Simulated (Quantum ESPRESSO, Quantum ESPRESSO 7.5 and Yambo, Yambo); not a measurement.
# CuI (Marshite): one start, several treatments of the self-energy

Aim: compare treatments of exchange, screening and correlation for the gap of CuI (Marshite).

Method: PBE and many-body steps on it, plane waves, in Quantum ESPRESSO 7.5 and Yambo 5.3.0.

The database entry behind the starting cell differs from later determinations by our own check (about 0.15 % long (mineral sample)), so it need not match the best structure at ambient conditions.

In doubt: a PseudoDojo file used here is known to give poor structures and forces, which bears on pressures, cells, forces and phonons.

### 1. The starting structure

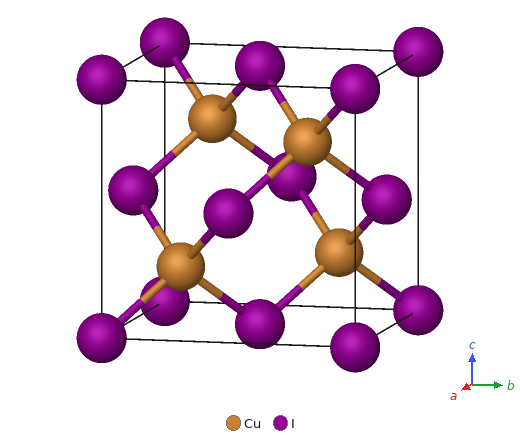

The cell as given, slightly off an axis (copper orange, iodine purple). This picture shows the conventional cell, with its axes. Bonds to atoms that aren't drawn are left out. Some periodic images of atoms are drawn too.

The cell and positions come from the Crystallography Open Database and are kept as given unless a step says otherwise. Spin-orbit coupling is left out unless a step names it.

### 2. Empty states on the mesh, 4×4×4 mesh, 522 bands

This step: Quantum ESPRESSO 7.5; DFT, PBE, plane waves, norm-conserving pseudopotentials.

The sums over transitions need many empty states on a uniform mesh; this step solves for them.

The input, pw.in:

```
&control
  calculation = 'nscf'
  prefix = 'x'
  outdir = 'o'
  pseudo_dir = 'pseudo'
/
&system
  ibrav = 0
  nat = 2
  ntyp = 2
  ecutwfc = 84.0
  nbnd = 522
  force_symmorphic = .true.
/
&electrons
  conv_thr = 1e-9
  electron_maxstep = 80
  diago_full_acc = .true.
  diago_thr_init = 5e-6
/
ATOMIC_SPECIES
  Cu 63.546 Cu.upf
  I 126.9 I.upf
CELL_PARAMETERS angstrom
  0.0000000000 3.0315000000 3.0315000000
  3.0315000000 0.0000000000 3.0315000000
  3.0315000000 3.0315000000 0.0000000000
ATOMIC_POSITIONS crystal
  Cu 0.2500000000 0.2500000000 0.2500000000
  I 0.0000000000 0.0000000000 0.0000000000
K_POINTS automatic
  4 4 4 0 0 0
```

Launch:

```sh
$ OMP_NUM_THREADS=1 mpirun -n 4 pw.x -nk 4 -in pw.in > pw.out
```

The program printed:

```text
Program PWSCF v.7.5 starts

     This program is part of the open-source Quantum ESPRESSO suite
     for quantum simulation of materials; please cite
         "P. Giannozzi et al., J. Phys.:Condens. Matter 21 395502 (2009);
         "P. Giannozzi et al., J. Phys.:Condens. Matter 29 465901 (2017);
         "P. Giannozzi et al., J. Chem. Phys. 152 154105 (2020);
     in publications or presentations arising from this work. More details at

     Atomic positions and unit cell read from directory:
     o/x.save/

     Message from routine setup:
[...]
-167.0560-113.9828-113.9828-113.9828-102.3482 -59.7749 -59.7749 -59.7749
[...]
56.0990  57.0435  57.0435  57.2285  60.2286  60.2286  60.8490  60.8490
     [... 54 further rows ...]
   245.5165 245.7983 245.8794 245.8794 247.0435 247.8433 247.8433 248.8994
   248.9200 248.9200

          k = 0.3536 0.0000 0.0000 (  4865 PWs)   bands (ev):

     [... further k-points ...]

     highest occupied, lowest unoccupied level (ev):     9.1591   10.2556

     XML data file, pseudopotentials, collected wavefunctions

=------------------------------------------------------------------------------=
   JOB DONE.
=------------------------------------------------------------------------------=
```

It took 2.1 min on 4 MPI ranks of Intel Xeon Platinum 8259CL at 2.50GHz (Skylake/Cascade Lake), shared host; peak memory 1.2 GiB; 8.5 min of CPU time.

Numbers from this step:

```
gap                                                           : 1.096 eV
k of the valence top                                          : 0, 0, 0
k of the conduction bottom                                    : 0, 0, 0
least direct gap                                              : 1.096 eV
k points computed                                             : 8
lowest point of the top converged band, above the valence top : 233.2576 eV
```

On this mesh the gap is 1.096 eV.

The density comes from a self-consistent run that is not shown.

### 3. Conversion and set-up

This step: Yambo 5.3.0; conversion and set-up on PBE, plane waves, norm-conserving pseudopotentials.

The states are converted to the many-body program's format and the q mesh is built.

Launch:

```sh
$ (cd o/x.save; p2y > p2y.log; mv SAVE ../..); yambo > setup.log
```

The program printed:

```text
 Yambo, version 5.3.0

 [02] CORE Variables Setup
 =========================

  [02.01] Unit cells
  ==================

  Cell kind             :  FCC
  Atoms in the cell     :  Cu  I
  number of Cu atoms    :  1
  number of I  atoms    :  1

  List of atomic masses
  Mass of Cu    :  63.54600
  Mass of I     :  126.9000

  List of atomic coordinates    : [cc]
  Cu1       :  2.864352  2.864352  2.864352  order 1
  I1       :  0.000000  0.000000  0.000000  order 2

  Alat factors          :  5.728705  5.728705  5.728705 [a.u.]
  Direct lattice volume :  376.0099 [a.u.]
[...]
==========================================

 IBZ Q-points                                      :   8
 BZ  Q-points                                      :   64

 K/Q-points units:
 rlu = crystal or reduced units; cc = cartesian coordinates; iku = interal k-units

 Q [1]          [rlu]:  0.000000  0.000000  0.000000
 Q [2]          [rlu]:  0.42768E-17  0.42768E-17  0.25000
 Q [3]          [rlu]: -0.85536E-17 -0.85536E-17 -0.50000
[...]
Q [7]          [rlu]: -0.72444E-17 -0.50000     -0.50000
 Q [8]          [rlu]:  0.250000 -0.500000 -0.250000

  [03.01] X indexes
  =================

   [03.01.01] Sigma indexes
   ========================

 [06] Game Over & Game summary
```

### 4. G0W0, Godby-Needs plasmon pole

Now the one-shot GW correction: screening in the RPA, then the self-energy of the levels asked for.

This step: G0W0 on PBE, plane waves, norm-conserving pseudopotentials.

The input, gw2.in:

```
HF_and_locXC
gw0
dyson
ppa
em1d
rim_cut
RandQpts= 1000000
RandGvec= 1 RL
EXXRLvcs= 84 Ry
VXCRLvcs= 336 Ry
Chimod= "HARTREE"
% BndsRnXp
 1 | 225 |
%
NGsBlkXp= 17 Ry
% LongDrXp
 1 | 1 | 1 |
%
% GbndRnge
 1 | 225 |
%
DysSolver= "n"
ExtendOut
PPAPntXp= 27.21138 eV
% QPkrange
 1 | 1 | 21 | 24 |
%
```

Launch:

```sh
$ OMP_NUM_THREADS=1 mpirun -n 4 yambo -F gw2.in -J gw2 -C gw2 > gw2.log
```

The program printed:

```text
 Yambo, version 5.3.0

 [02] CORE Variables Setup
 =========================

  [... cell, symmetries and grids as in the set-up ...]

  [02.05] Energies & Occupations
  ==============================

  [X] === General ===
  [X] Electronic Temperature                        :  0.000000  0.000000 [eV K]
  [X] Bosonic    Temperature                        :  0.000000  0.000000 [eV K]
  [X] Finite Temperature mode                       : no
  [X] El. density                                   :  0.78968E+24 [cm-3]
  [X] Fermi Level                                   :  9.159113 [eV]

  [X] === Gaps and Widths ===
  [X] Conduction Band Min                           :  1.096441 [eV]
  [X] Valence Band Max                              :  0.000000 [eV]
  [X] Filled Bands                                  :  22
  [X] Empty Bands                                   :    23   522
  [X] Direct Gap                                    :  1.096441 [eV]
  [X] Direct Gap localized at k                     :  1
  [X] Indirect Gap                                  :  1.096441 [eV]
  [X] Indirect Gap between kpts                     :  1  1
  [X] Last valence band width                       :  1.487453 [eV]
  [X] 1st conduction band width                     :  3.372476 [eV]

 [03] Transferred momenta grid and indexing
 ==========================================

 IBZ Q-points                                      :   8
 BZ  Q-points                                      :   64

 K/Q-points units:
 rlu = crystal or reduced units; cc = cartesian coordinates; iku = interal k-units

 Q [1]          [rlu]:  0.000000  0.000000  0.000000
 Q [2]          [rlu]:  0.42768E-17  0.42768E-17  0.25000
 Q [3]          [rlu]: -0.85536E-17 -0.85536E-17 -0.50000
 Q [4]          [rlu]:  0.36222E-17  0.25000      0.25000
 Q [5]          [rlu]:  0.32032E-16  0.25000      0.50000
 Q [6]          [rlu]: -0.85536E-17  0.25000     -0.25000
 Q [7]          [rlu]: -0.72444E-17 -0.50000     -0.50000
 Q [8]          [rlu]:  0.250000 -0.500000 -0.250000

 [04] Coloumb potential Random Integration (RIM)
 ===============================================

  [04.01] RIM initialization
  ==========================

  * Diagonal components only detected *

  8 x (sBL volume)        :  0.082461 [a.u.]
  sBZ random points       :  1000000
  Points outside the sBZ  :   7968281
  RL volume               :  0.659691 [a.u.]
  Integrated volume       :  0.662317 [a.u.]

  [04.02] RIM integrals
  =====================

  Gamma point sphere radius             :  0.078953 [a.u.]
  Points outside the sphere             :   800476
  [Int_sBZ(q=0) 1/q^2]*(Vol_sBZ)^(-1/3) =:  7.776341
                                 should be <:  7.795600

  Summary of Coulomb integrals for non-metallic bands |Q|[au] RIM/Bare

  Q [1] 0.100000E-4 0.997530 * Q [2] 0.237462 1.067779
  Q [4] 0.274197 1.066842 * Q [6] 0.387774 1.030576
  Q [5] 0.454705 1.022482 * Q [3] 0.474924 1.021209
  Q [7] 0.548395 1.017473 * Q [8] 0.613124 1.014291

 [WARNING] [Xp] User bands 1-225 break level degeneracy

 [05] Dipoles
 ============

  [05.01] Setup: observables and procedures
  =========================================

 [06] Dynamic Dielectric Matrix (PPA)
 ====================================

 [WR./gw2//ndb.pp]---------------------------------------------------------------
  Brillouin Zone Q/K grids (IBZ/BZ)                :    8   64    8   64
  RL vectors                                       :   5961 [WF]
  Coulomb cutoff potential                         : none
  Electronic Temperature                           :  0.000000 [K]
  Bosonic    Temperature                           :  0.000000 [K]
  PPA    diel. fun.  energies                      : Perdew, Burke & Ernzerhof(X)+Perdew, Burke & Ernzerhof(C)
  wavefunctions                                    : Perdew, Burke & Ernzerhof(X)+Perdew, Burke & Ernzerhof(C)
  Global Gauge                                     : length
  X matrix size                                    :   531
  X band range                                     :    1  225
  X e/h energy range                               : -1.000000 -1.000000 [eV]
  X Time ordering                                  : R
  X Hxc Kernel                                     : HARTREE
  X Drude frequency                                :  0.000000  0.000000
  X poles                                          :  100.0000 [o/o]
  RL vectors in the sum                            :   5961
  [r,Vnl] included                                 : yes
  Field direction                                  :  0.577350E-5  0.577350E-5  0.577350E-5
  BZ energy Double Grid                            : no
  BZ energy DbGd points                            : 0
  BZ Q point size factor                           : -1.000000
  X Optical Averaged directions                    : none

 [07] Local Exchange-Correlation + Non-Local Fock
 ================================================

 [VXC] Plane waves :   39189
 [EXS] Plane waves :   4957

 QP @ state[ 1 ] K range:  1  1
 QP @ state[ 1 ] b range:  21  24

 [xc] Functional : Perdew, Burke & Ernzerhof(X)+Perdew, Burke & Ernzerhof(C)
 [xc] LIBXC used to calculate xc functional
  PP Number of Atomic Species                      :  2
  NLCC RL compoments                               :   39189
  PP Number of Atomic Species                      :  2
  NLCC RL compoments                               :   39189

 [xc] E_xc :  -39.55871 [Ha]
      E_xc :  -79.11742 [Ry]

  Local XC kind (lXC) : Perdew, Burke & Ernzerhof(X)+Perdew, Burke & Ernzerhof(C)
  Non-Local XC kind (nlXC) : Hartree-Fock

  Corrections @ K [1] :  [eV]
 <21|nlXC|21> = -31.04328 -0.21158E-17 <21|lXC|21> = -25.75252  0.000000
 <22|nlXC|22> = -31.04330  0.95537E-17 <22|lXC|22> = -25.75252  0.000000
 <23|nlXC|23> = -7.232220  0.80520E-18 <23|lXC|23> = -11.40864  0.000000
 <24|nlXC|24> = -6.103828  0.95255E-18 <24|lXC|24> = -10.54627  0.000000

 [08] Dyson equation: Newton solver
 ==================================

  [08.01] G0W0 (W PPA)
  ====================

  [  GW  ] Bands range     :    1  225
  [GW/PPA] G damping       :  0.100000 [eV]

  QP @ state[ 1 ] K range:  1  1
  QP @ state[ 1 ] b range:  21  24

   Sc/G bands                                       :    1  225
   Sc/G damping                                     :  0.100000 ev
   Sc bands terminator                              : no
   Sx RL components                                 :   4957

   QP @ state[ 1 ] K range                          :  1  1
   QP @ state[ 1 ] b range                          :  21  24
   GF energies kind                                 : Perdew, Burke & Ernzerhof(X)+Perdew, Burke & Ernzerhof(C)
   GF WF`s kind                                     : Perdew, Burke & Ernzerhof(X)+Perdew, Burke & Ernzerhof(C)
   Xs energies kind                                 : Perdew, Burke & Ernzerhof(X)+Perdew, Burke & Ernzerhof(C)
   Xs WF`s kind                                     : Perdew, Burke & Ernzerhof(X)+Perdew, Burke & Ernzerhof(C)

 [11] Game Over & Game summary
```

This step gave:

```
G0W0 gap on the points computed              : 1.563 eV
starting gap on the mesh                     : 1.096 eV
k of the valence top                         : 0, 0, 0
k of the conduction bottom                   : 0, 0, 0
least direct G0W0 gap on the computed points : 1.563 eV
Z at the valence top                         : 0.7590
Z at the conduction bottom                   : 0.8162
```

The gap on the mesh goes from 1.10 eV to 1.56 eV, a correction of +0.47 eV.

(Part 1 of 2 ends here.)

[Paths, hosts, dates, memory and timing lines, banners, echoed tables and standing remarks are left out of the program output.]

[Logs are printed without paths, hosts, clocks, repeated set-up lines and the standing remarks that a program may print on its own settings, such as how far it seeks lower states.]

[Runs of the session that timed out or met a known fault of the program may be left out.]

[Hosts, paths, dates, database ids (printed as entryN), source tags and the programs' standing remarks are cut or masked in the printed files.]
